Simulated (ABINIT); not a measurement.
## Dielectric calculation, with input and output: BN (part 1 of 2)

The run: dielectric calculation of BN (2 atoms in the cell). Method and program: Kohn-Sham DFT of a periodic cell, PBE, PseudoDojo NC SR PBE v0.4.1 standard, no spin polarisation (ABINIT 10.8.3).

The structure derives from a Materials Project entry.

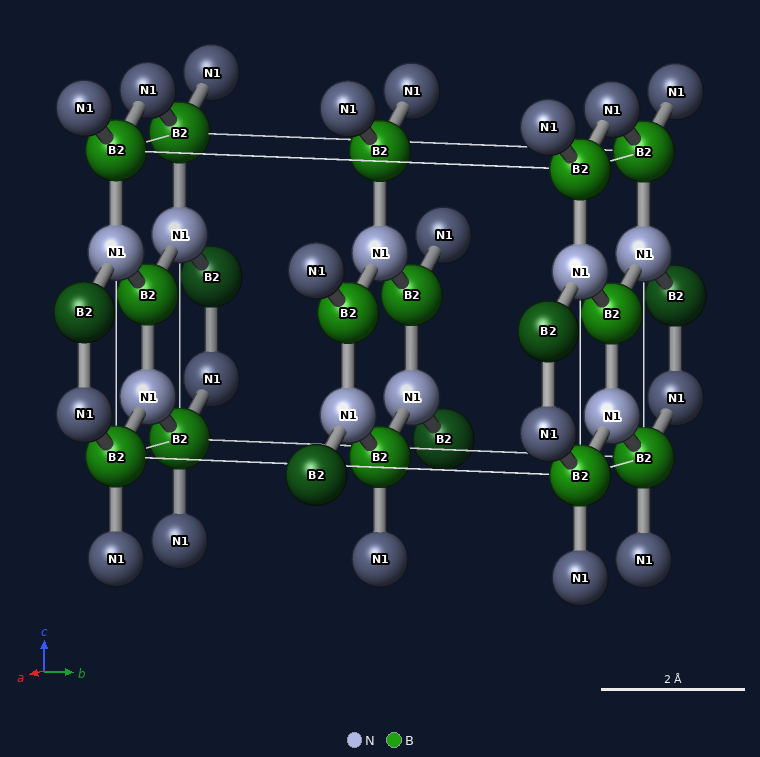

Fig. 1: The input geometry (ball-and-stick view of the cell 4 times as large as that of the calculation, set on its symmetry axes, seen slightly off an axis; neighbours outside the cell are drawn fainter; atoms are numbered from 1 in the order of the input). An atom can appear more than once, as a periodic image. Near neighbours in the periodic cell (some may lie outside the picture): N has 3 B at 1.44 Å; B has 3 N at 1.44 Å.

Input file:
```
# Datasets
ndtset 3

# Pseudopotentials
pp_dirpath "./"
pseudos "N.upf, B.upf"

# Structure
acell 7.7707008861 4.7275396615 7.0159033126
rprim
     0.0000000000     0.8500120819     0.5267631922
     0.5003113770     0.0000000000     0.8658455555
     0.3371257802     0.9414596159     0.0000000000
ntypat 2
znucl 7 5
natom 2
typat 1 2
chkprim 0
chksymtnons 0
tolsym 1.0e-6
xred
   0.6666513400   0.6666513400   0.3333486600
   0.0000486500   0.0000486500   0.9999513500

# Plane-wave basis
ecut 35.0

# k points
ngkpt 8 8 8
nshiftk 1
shiftk 0.0 0.0 0.0

# Exchange and correlation
ixc 11

# Bands and occupations
nband 4
occopt 1

# SCF cycle
nstep 80
diemac 6.0

# Output
prteig 0
prtebands 0
prtwf 0
prtden 0
prtpot 0

# Dataset 1: ground state
kptopt1 1
tolvrs1 1.0e-15
prtwf1 1

# Dataset 2: derivatives of the wave functions by k
iscf2 -3
rfelfd2 2
rfdir2 1 1 1
getwfk2 1
kptopt2 2
nqpt2 1
qpt2 0.0 0.0 0.0
tolwfr2 1.0e-18
prtwf2 1

# Dataset 3: response at q = 0 to electric field
rfelfd3 3
rfdir3 1 1 1
getwfk3 1
getddk3 2
kptopt3 2
nqpt3 1
qpt3 0.0 0.0 0.0
tolvrs3 1.0e-9
```

File mrgddb.in:
```
merged_DDB
BN
2
runo_DS1_DDB
runo_DS3_DDB
```

File anaddb.abi:
```
ddb_filepath "merged_DDB"
output_file "anaddb.abo"
outdata_prefix "ana"
asr 1
chneut 1
dipdip 1
dieflag 2
enunit 0
```

Launch command:
```bash
mpirun --bind-to none -np 4 abinit run.abi > log 2>&1
mrgddb < mrgddb.in > mrgddb.log 2>&1
anaddb anaddb.abi > anaddb.log 2>&1
```

Output:
```
.Version 10.8.3 of ABINIT
 DATASET    1 : space group Fm m 2 (# 42); Bravais oF (face-center ortho.)
================================================================================
 Values of the parameters that define the memory need for DATASET  1.
     intxc =       0    ionmov =       0      iscf =       7    lmnmax =       4
     lnmax =       4     mgfft =      45  mpssoang =       2    mqgrid =    3001
     natom =       2  nloc_mem =       1    nspden =       1   nspinor =       1
    nsppol =       1      nsym =       4    n1xccc =    2501    ntypat =       2
    occopt =       1   xclevel =       2
       mpw =        1282          nfft =       91125          nkpt =          95
================================================================================
================================================================================

 DATASET    2 : space group Fm m 2 (# 42); Bravais oF (face-center ortho.)
================================================================================
 Values of the parameters that define the memory need for DATASET  2 (RF).
     intxc =       0      iscf =      -3    lmnmax =       4     lnmax =       4
     mgfft =      45  mpssoang =       2    mqgrid =    3001     natom =       2
  nloc_mem =       1    nspden =       1   nspinor =       1    nsppol =       1
      nsym =       4    n1xccc =    2501    ntypat =       2    occopt =       1
   xclevel =       2
      nfft =       91125          nkpt =         260
================================================================================
================================================================================

 DATASET    3 : space group Fm m 2 (# 42); Bravais oF (face-center ortho.)
================================================================================
 Values of the parameters that define the memory need for DATASET  3 (RF).
     intxc =       0      iscf =       7    lmnmax =       4     lnmax =       4
     mgfft =      45  mpssoang =       2    mqgrid =    3001     natom =       2
  nloc_mem =       1    nspden =       1   nspinor =       1    nsppol =       1
      nsym =       4    n1xccc =    2501    ntypat =       2    occopt =       1
   xclevel =       2
      nfft =       91125          nkpt =         260
================================================================================
================================================================================

--------------------------------------------------------------------------------
------------- Echo of variables that govern the present computation ------------
--------------------------------------------------------------------------------
 -outvars: echo values of preprocessed input variables --------
            acell      7.7707008861E+00  4.7275396615E+00  7.0159033126E+00 Bohr
              amu      1.40067400E+01  1.08110000E+01
          chkprim           0
      chksymtnons           0
           diemac      6.00000000E+00
             ecut      3.50000000E+01 Hartree
           getddk1          0
           getddk2          0
           getddk3          2
           getwfk1          0
           getwfk2          1
           getwfk3          1
             iscf1          7
             iscf2         -3
             iscf3          7
                       outvar_i_n : Printing only first  50 k-points.
              ixc          11
           jdtset        1    2    3
                       outvar_i_n : Printing only first  50 k-points.
           kptopt1          1
           kptopt2          2
           kptopt3          2
         kptrlatt        8    0    0      0    8    0      0    0    8
          kptrlen      3.78203173E+01
            natom           2
            nband1          4
            nband2          4
            nband3          4
           ndtset           3
            ngfft          45      45      45
             nkpt1         95
             nkpt2        260
             nkpt3        260
             nqpt1          0
             nqpt2          1
             nqpt3          1
            nstep          80
             nsym           4
           ntypat           2
        optdriver1          0
        optdriver2          1
        optdriver3          1
           prtden           0
        prtebands           0
           prteig           0
            prtwf1          1
            prtwf2          1
            prtwf3          0
           rfelfd1          0
           rfelfd2          2
           rfelfd3          3
            rprim      0.0000000000E+00  8.5001208190E-01  5.2676319220E-01
                       5.0031137700E-01  0.0000000000E+00  8.6584555550E-01
                       3.3712578020E-01  9.4145961590E-01  0.0000000000E+00
          spgroup          42
           tolsym      1.00000000E-06
           tolvrs1     1.00000000E-15
           tolvrs2     0.00000000E+00
           tolvrs3     1.00000000E-09
           tolwfr1     0.00000000E+00
           tolwfr2     1.00000000E-18
           tolwfr3     0.00000000E+00
            typat      1  2
                       outvars : Printing only first  50 k-points.
           xangst      1.2516320992E+00  3.4953158277E+00  2.8880552533E+00
                       1.2516320993E+00  3.4953158277E+00  2.1076067750E-04
            xcart      2.3652418779E+00  6.6051896380E+00  5.4576334653E+00
                       2.3652418781E+00  6.6051896379E+00  3.9827995859E-04
             xred      6.6665134000E-01  6.6665134000E-01  3.3334866000E-01
                       4.8650000000E-05  4.8650000000E-05  9.9995135000E-01
            znucl        7.00000    5.00000

================================================================================

 chkinp: Checking input parameters for consistency, jdtset=   1.

 chkinp: Checking input parameters for consistency, jdtset=   2.

 chkinp: Checking input parameters for consistency, jdtset=   3.

================================================================================
== DATASET  1 ==================================================================

--- !DatasetInfo
iteration_state: {dtset: 1, }
dimensions: {natom: 2, nkpt: 95, mband: 4, nsppol: 1, nspinor: 1, nspden: 1, mpw: 1282, }
cutoff_energies: {ecut:  35.0, pawecutdg:  -1.0, }
electrons: {nelect:   8.00000000E+00, charge:   0.00000000E+00, occopt:   1.00000000E+00, tsmear:   1.00000000E-02, }
meta: {optdriver: 0, ionmov: 0, optcell: 0, iscf: 7, paral_kgb: 0, }
...

 Exchange-correlation functional for the present dataset will be:
  GGA: Perdew-Burke-Ernzerhof functional - ixc=11
  J.P.Perdew, K.Burke, M.Ernzerhof, PRL 77, 3865 (1996)

 Real(R)+Recip(G) space primitive vectors, cartesian coordinates (Bohr,Bohr^-1):
 R(1)=  0.0000000  6.6051896  4.0933192  G(1)= -0.2113949  0.0756981  0.1221503
 R(2)=  2.3652419  0.0000000  4.0933192  G(2)=  0.2113949 -0.0756981  0.1221503
 R(3)=  2.3652419  6.6051896  0.0000000  G(3)=  0.2113949  0.0756981 -0.1221503
 Unit cell volume ucvol=  1.2789880E+02 bohr^3
 Angles (23,13,12)=  8.02896252E+01  3.68458221E+01  6.28645528E+01 degrees

 getcut: wavevector=  0.0000  0.0000  0.0000  ngfft=  45  45  45
         ecut(hartree)=     35.000   => boxcut(ratio)=   2.12627

--- Pseudopotential description ------------------------------------------------
- pspini: atom type   1  psp file is ./N.upf
   7.00000   5.00000  171031                  znucl, zion, pspdat
12 -101130 1 -1 1058                          pspcod,pspxc,lmax,lloc,mmax
     nproj     2     2

- pspini: atom type   2  psp file is ./B.upf
   5.00000   3.00000  171031                  znucl, zion, pspdat
12 -101130 1 -1 1534                          pspcod,pspxc,lmax,lloc,mmax
     nproj     2     2

   6.87857989E+01                                ecore*ucvol(ha*bohr**3)
--------------------------------------------------------------------------------

================================================================================

--- !BeginCycle
iteration_state: {dtset: 1, }
solver: {iscf: 7, nstep: 80, nline: 4, wfoptalg: 0, }
tolerances: {tolvrs: 1.00E-15, }
...

     iter   Etot(hartree)      deltaE(h)  residm     vres2
 ETOT  1  -13.329169073818    -1.333E+01 3.501E-01 9.537E+02
 ETOT  2  -13.372576870371    -4.341E-02 8.112E-03 2.882E+02
 ETOT  3  -13.404724747052    -3.215E-02 7.951E-04 3.170E+01
 ETOT  4  -13.407543493263    -2.819E-03 5.095E-05 2.263E-01
 ETOT  5  -13.407550988821    -7.496E-06 1.913E-06 8.064E-03
 ETOT  6  -13.407551270536    -2.817E-07 8.077E-09 6.506E-04
 ETOT  7  -13.407551329960    -5.942E-08 9.544E-10 4.082E-06
 ETOT  8  -13.407551330401    -4.415E-10 2.004E-11 5.948E-08
 ETOT  9  -13.407551330408    -6.528E-12 1.053E-12 1.580E-09
 ETOT 10  -13.407551330407     9.770E-14 2.352E-14 3.680E-11
 ETOT 11  -13.407551330408    -4.086E-13 1.093E-15 1.063E-12
 ETOT 12  -13.407551330408     2.238E-13 1.492E-17 7.457E-14
 ETOT 13  -13.407551330408    -3.908E-14 1.739E-18 5.400E-16

 At SCF step   13       vres2   =  5.40E-16 < tolvrs=  1.00E-15 =>converged.

 Cartesian components of stress tensor (hartree/bohr^3)
  sigma(1 1)= -8.92731686E-05  sigma(3 2)= -8.39431609E-14
  sigma(2 2)= -3.15624309E-05  sigma(3 1)=  1.30250254E-13
  sigma(3 3)= -9.08365881E-05  sigma(2 1)=  6.45548427E-14

--- !ResultsGS
iteration_state: {dtset: 1, }
comment   : Summary of ground state results
lattice_vectors:
- [  0.0000000,   6.6051896,   4.0933192, ]
- [  2.3652419,   0.0000000,   4.0933192, ]
- [  2.3652419,   6.6051896,   0.0000000, ]
lattice_lengths: [   7.77070,    4.72754,    7.01590, ]
lattice_angles: [ 80.290,  36.846,  62.865, ] # degrees, (23, 13, 12)
lattice_volume:   1.2789880E+02
convergence: {deltae: -3.908E-14, res2:  5.400E-16, residm:  1.739E-18, diffor: null, }
etotal    :  -1.34075513E+01
entropy   :   0.00000000E+00
fermie    :   9.23184034E-02
cartesian_stress_tensor: # hartree/bohr^3
- [ -8.92731686E-05,   6.45548427E-14,   1.30250254E-13, ]
- [  6.45548427E-14,  -3.15624309E-05,  -8.39431609E-14, ]
- [  1.30250254E-13,  -8.39431609E-14,  -9.08365881E-05, ]
pressure_GPa:   2.0759E+00
xred      :
- [  6.6665E-01,   6.6665E-01,   3.3335E-01,  N]
- [  4.8650E-05,   4.8650E-05,   9.9995E-01,  B]
cartesian_forces: # hartree/bohr
- [ -1.33230772E-15,   4.77082576E-16,  -1.87259339E-04, ]
- [  1.33230772E-15,  -4.77082576E-16,   1.87259339E-04, ]
force_length_stats: {min:   1.87259339E-04, max:   1.87259339E-04, mean:   1.87259339E-04, }
...

 Integrated electronic density in atomic spheres:
 ------------------------------------------------
 Atom  Sphere_radius  Integrated_density
    1        2.00000          5.76413215
    2        2.00000          3.50714733
================================================================================

 ----iterations are completed or convergence reached----

 Mean square residual over all n,k,spin=   56.050E-21; max=  17.392E-19
 reduced coordinates (array xred) for    2 atoms
       0.666651340000      0.666651340000      0.333348660000
       0.000048650000      0.000048650000      0.999951350000
 rms dE/dt=  6.2585E-04; max dE/dt=  7.6652E-04; dE/dt below (all hartree)
    1       0.000766520210      0.000766520210      0.000000000000
    2      -0.000766504291     -0.000766504291      0.000000000000

 cartesian coordinates (angstrom) at end:
    1      1.25163209922704     3.49531582773404     2.88805525333415
    2      1.25163209929789     3.49531582768321     0.00021076067750

 cartesian forces (hartree/bohr) at end:
    1     -0.00000000000000     0.00000000000000    -0.00018725933941
    2      0.00000000000000    -0.00000000000000     0.00018725933941
 frms,max,avg= 1.0811423E-04 1.8725934E-04   0.000E+00  0.000E+00 -1.945E-09 h/b

 cartesian forces (eV/Angstrom) at end:
    1     -0.00000000000007     0.00000000000002    -0.00962926239302
    2      0.00000000000007    -0.00000000000002     0.00962926239302
 frms,max,avg= 5.5594572E-03 9.6292624E-03   0.000E+00  0.000E+00 -9.999E-08 e/A
 length scales=  7.770700886100  4.727539661500  7.015903312600 bohr
              =  4.112077818878  2.501706250809  3.712656144408 angstroms
 Fermi (or HOMO) energy (hartree) =   0.09232   Average Vxc (hartree)=  -0.35987
 Eigenvalues (hartree) for nkpt=  95  k points:
 kpt#   1, nband=  4, wtk=  0.00195, kpt=  0.0000  0.0000  0.0000 (reduced coord)
  -0.56457   -0.07317    0.03883    0.03909
 prteigrs : prtvol=0 or 1, do not print more k-points.

--- !EnergyTerms
iteration_state     : {dtset: 1, }
comment             : Components of total free energy in Hartree
kinetic             :  9.36658327273280E+00
hartree             :  4.51504055307573E+00
xc                  : -4.33646198025037E+00
Ewald energy        : -8.60977016141213E+00
psp_core            :  5.37814275977073E-01
local_psp           : -1.38110018968501E+01
non_local_psp       : -1.06975539368071E+00
total_energy        : -1.34075513304077E+01
total_energy_eV     : -3.64838057864540E+02
band_energy         : -1.39364281220471E+00
...

 Cartesian components of stress tensor (hartree/bohr^3)
  sigma(1 1)= -8.92731686E-05  sigma(3 2)= -8.39431609E-14
  sigma(2 2)= -3.15624309E-05  sigma(3 1)=  1.30250254E-13
  sigma(3 3)= -9.08365881E-05  sigma(2 1)=  6.45548427E-14
```
